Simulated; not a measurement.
# GaCuCCl4O (P-1): how G0W0 depends on its starting point, part 2 of 2

How much of the starting functional survives in the G0W0 gap of GaCuCCl4O (P-1)?

G0W0 on several functionals, plane waves, PAW. Known limits of the many-body steps: not at the basis limit; d shell near the gap, gap tends to lie low; no spin-orbit coupling; coarse k mesh.

So far. Step 2 (G0W0 on LDA): The gap on the mesh goes from 3.05 eV to 5.83 eV, a correction of +2.79 eV. Between the two edge states, bare exchange in place of the xc potential would open the gap by 12.29 eV, and correlation takes back 9.51 eV. Step 3 (G0W0 on PBE): Against the run with 2×2×2 mesh, 412 empty bands, screening to 60 eV, PAW set soft_1 files on LDA, the gap moves by +0.11 eV, while the start moved by +0.11 eV.

In doubt: masses and optical values from hybrid runs of this build are listed as unsure (step 4), which bears on the screening that GW takes from such a start; one-shot GW on d or f shells is unsure, so the values of those runs are not to be relied on.

## Step 4: G0W0 on HSE06

This step: G0W0 on HSE06, plane waves, PAW; PAW set soft_1.

Input file input.yaml:

```yaml
crystal:
  lattice:
    - [6.8769, 0.0, 0.0]
    - [0.522228115, 6.9960358808, 0.0]
    - [3.0741926905, 1.1449101349, 8.1219214749]
  atoms:
    - { symbol: Ga, position: [0.2081665666, 0.7574132111, 0.7643240985] }
    - { symbol: Ga, position: [0.7918334334, 0.2425867889, 0.2356759015] }
    - { symbol: Cu, position: [0.022745104, 0.7338024064, 0.2203571138] }
    - { symbol: Cu, position: [0.977254896, 0.2661975936, 0.7796428862] }
    - { symbol: C, position: [0.2827240723, 0.7757339647, 0.2143510568] }
    - { symbol: C, position: [0.7172759277, 0.2242660353, 0.7856489432] }
    - { symbol: Cl, position: [0.9210642142, 0.756937292, 0.9889027727] }
    - { symbol: Cl, position: [0.0789357858, 0.243062708, 0.0110972273] }
    - { symbol: Cl, position: [0.7852164132, 0.9565929156, 0.3873724251] }
    - { symbol: Cl, position: [0.2147835868, 0.0434070844, 0.6126275749] }
    - { symbol: Cl, position: [0.8424017929, 0.4560128272, 0.3819958627] }
    - { symbol: Cl, position: [0.1575982071, 0.5439871728, 0.6180041373] }
    - { symbol: Cl, position: [0.4876463372, 0.6931938752, 0.8219630673] }
    - { symbol: Cl, position: [0.5123536628, 0.3068061248, 0.1780369327] }
    - { symbol: O, position: [0.4396928157, 0.8115366937, 0.2184202269] }
    - { symbol: O, position: [0.5603071843, 0.1884633063, 0.7815797731] }
kpoints:
  mp_grid: { grid: [2, 2, 2] }
hamiltonian:
  xc: hse06
  pseudopotentials: { kind: paw, paw: { folder: soft_1 } }
scf:
  occupations: { method: fixed }
gw:
  n_empty_bands: 412
  ecut_chi: 60
  qp_bands: [v4, c4]
  qp_kpoints: band_edges
  screening: { model: contour_deformation }
```

Command:

```console
> dft run input.yaml --threads 2 --pin off --max-ram 73728MiB --backend cuda --events-out ev --progress --plain --runs-dir out --devices 1 --max-vram 13GiB
```

Numbers of over 12 decimals in the logs are rounded to 6 here.

What it wrote:

```text
GPUs: using 1 of 1 available (devices: 1).
[...]
davidson cushion auto → on  (no smearing: the cushion is to keep the highest requested band from converging to the state above it; pin scf.eigensolver.cushion to override)
[...]
GPU FFT provider: cuFFT
GPU libraries: cuBLAS 13.8.2, cuFFT 12.4.0, cuSOLVER 12.3.4
Crystal: 16 atoms, lattice volume = 390.754 Å³
Basis set: ecut = 420 eV, 7629 PW (Γ)
[...]
0    73      6.0452   -10.7146    -3.0345   -15.5196  0.8244     7.8503     7.8157  root
     0    74      6.1016   -11.0324    -3.0332   -15.8734  0.8221     7.9470     7.9094  root
[...]
7    71      5.9752   -11.0620    -3.0044   -15.7976  0.8259     7.7381     7.7062  root
     7    72      5.9919   -10.8046    -2.9836   -15.4872  0.8288     7.7204     7.6908  root
     7    73      6.0084   -10.7375    -2.9700   -15.4410  0.8264     7.7741     7.7418  root
     7    74      6.1244   -11.2898    -3.0188   -16.0749  0.8238     7.9250     7.8907  root
[key lines of the parts left out:]
Free energy (F): -31102.528984 eV
Fermi energy:    0.467606 eV
```

Wall time 2.1 min (1 × NVIDIA H100 80GB HBM3 (shared by 6 runs) with 2 threads of AMD EPYC 7R13 (Zen 3), shared host); peak memory 2.7 GiB; 2.3 min of CPU time.

Numbers from this step:

```
bands summed                                 : 482
RPA ε∞ on this mesh (eigenvalues)            : 2.285, 2.374, 2.459
plane waves in the screening matrix          : 421
G0W0 gap on the mesh                         : 6.582 eV
k of the valence top                         : 0, -0.5, 0
k of the conduction bottom                   : 0, 0, 0
starting gap on the mesh                     : 4.935 eV
least direct G0W0 gap on the computed points : 6.595 eV
```

Against the run with 2×2×2 mesh, 412 empty bands, screening to 60 eV, PAW set soft_1 files on PBE, the gap moves by +0.64 eV, while the start moved by +1.78 eV.

## Step 5: Side by side

All on the 2×2×2 mesh with 412 empty bands and screening to 60 eV. Times are wall times on 1 × NVIDIA H100 80GB HBM3 (shared by 6 runs) with 2 threads of AMD EPYC 7R13 (Zen 3), shared host, good to a factor of about two.

```
start  starting gap (eV)  shift (eV)  G0W0 gap (eV)  RPA ε∞ (harmonic mean)  Z (valence, conduction)     time
  LDA               3.05       +2.79           5.83                    2.85               0.72, 0.81     31 s
  PBE               3.15       +2.79           5.95                    2.73               0.72, 0.81     26 s
HSE06               4.94       +1.65           6.58                    2.37               0.77, 0.85  2.1 min
```

How the two edges are built up, in eV (the quasiparticle level is the starting level plus Σx plus Σc less Vxc):

| run | edge | start | Σx | Σc | Vxc | Z | QP |
| --- | --- | --- | --- | --- | --- | --- | --- |
| LDA | valence top | 1.35 | -38.10 | 6.22 | -30.77 | 0.72 | 0.24 |
| LDA | conduction bottom | 4.40 | -10.74 | -3.29 | -15.71 | 0.81 | 6.08 |
| PBE | valence top | 1.72 | -38.89 | 6.44 | -31.12 | 0.72 | 0.39 |
| PBE | conduction bottom | 4.87 | -10.75 | -3.20 | -15.42 | 0.81 | 6.33 |
| HSE06 | valence top | 0.47 | -37.38 | 5.26 | -31.74 | 0.77 | 0.08 |
| HSE06 | conduction bottom | 5.40 | -9.91 | -3.02 | -14.19 | 0.85 | 6.67 |

For a hybrid start, Vxc holds its share of exact exchange.

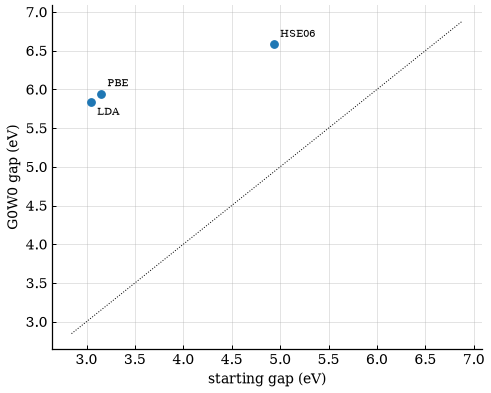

G0W0 gap against starting gap; on the dotted line the correction would vanish.

## Step 6: Results

```
G0W0@LDA     : 5.83 eV (start 3.05 eV)
G0W0@PBE     : 5.95 eV (start 3.15 eV)
G0W0@HSE06   : 6.58 eV (start 4.94 eV)
known limits : not at the basis limit; d shell near the gap, gap tends to lie low; no spin-orbit coupling; coarse k mesh
```

What this shows: The starting gaps span 1.89 eV and the G0W0 gaps 0.75 eV. Between LDA and HSE06, 0.75 eV of the 1.89 eV survives, 40 %. HSE06 screens less than LDA (ε∞ 2.37 against 2.85). Of the 0.75 eV by which its G0W0 gap is higher, the correlation part gives +1.24 eV, and exchange with the one-particle terms, which follow the orbitals, −0.49 eV. The smallest correction, +1.65 eV, is on HSE06, the start nearest to reproducing itself. Bands and cutoff are finite, so the gap is not at the basis limit. The miss can reach some tenths of an eV and take either sign; the mesh is an error of its own. The 2×2×2 mesh is coarse for this cell (its supercell is 14 Å along the shortest edge). The RPA ε∞ on it, from the LDA start, is 2.70, 2.84 and 3.04; such meshes misread the long-range screening, most where the gap is narrow. A d shell, filled or nearly so, lies near the gap. One-shot GW converges very slowly in bands there, not always from below, and on a semilocal start the gap tends to come out low; starts rich in exact exchange can overshoot instead. The many-body steps are scalar-relativistic: spin-orbit coupling is not in them.

[Paths, hosts, dates, memory and timing lines, banners, echoed tables and standing remarks are left out of the program output.]

[Logs are printed without paths, hosts, clocks, repeated set-up lines and the standing remarks that a program may print on its own settings, such as how far it seeks lower states.]

[Runs of the session that timed out or met a known fault of the program may be left out.]

[Cells called generated may have been cut or substituted from an entry of the Crystallography Open Database or the Materials Project.]

[Hosts, paths, dates, database ids (printed as entryN), source tags and the programs' standing remarks are cut or masked in the printed files.]
